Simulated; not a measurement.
# KNiF₃: how its magnetic order melts

KNiF₃ in the cubic space group Pm3̄m; a = 4.008 Å. Exchange couplings were computed with PBEsol+U (a plane-wave cutoff of 420 eV and 4 × 8 × 8 k-points for the magnetic cell of 10 atoms), with U = 6 eV on Ni d, in the antiferromagnetic state. A classical Heisenberg model with these couplings (pairs out to 5.7 Å, 768 spins in a periodic cell) was then sampled by Monte Carlo. The order parameter is 1 when all spins follow the pattern of the state that the couplings come from.

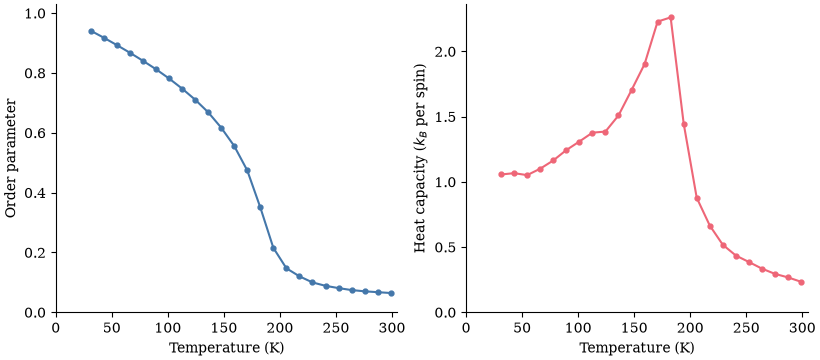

## Read from the plot

1. At what temperature does the order melt in this model?
2. Mean-field theory with the same couplings gives 260 K. How far is that from the simulation, and why?

## Answers

1. The heat capacity is highest at 182 K, and the order parameter falls through one half at 167 K.
2. It lies 42 % above the peak. Mean-field theory leaves out fluctuations; the small cell also moves the peak down by a few per cent.

The heat capacity tends to about 1 k_B per spin at low temperature, as it must for classical spins; real, quantum spins freeze out and it goes to zero. The measured Néel temperature is about 245 K (arXiv:2110.13026); the peak computed here lies 26 % below it. The cell is a computed one from the Materials Project, not a measured one.

Measured cost: 3.4 min on 4 threads of Arm Neoverse V2, shared host (SCF, exchange couplings and bands, from a saved state, PBEsol+U, spin-polarised, KNiF3, 10 atoms, k-mesh 4×8×8, cutoff 420 eV). The earlier runs whose files it reads are not counted.
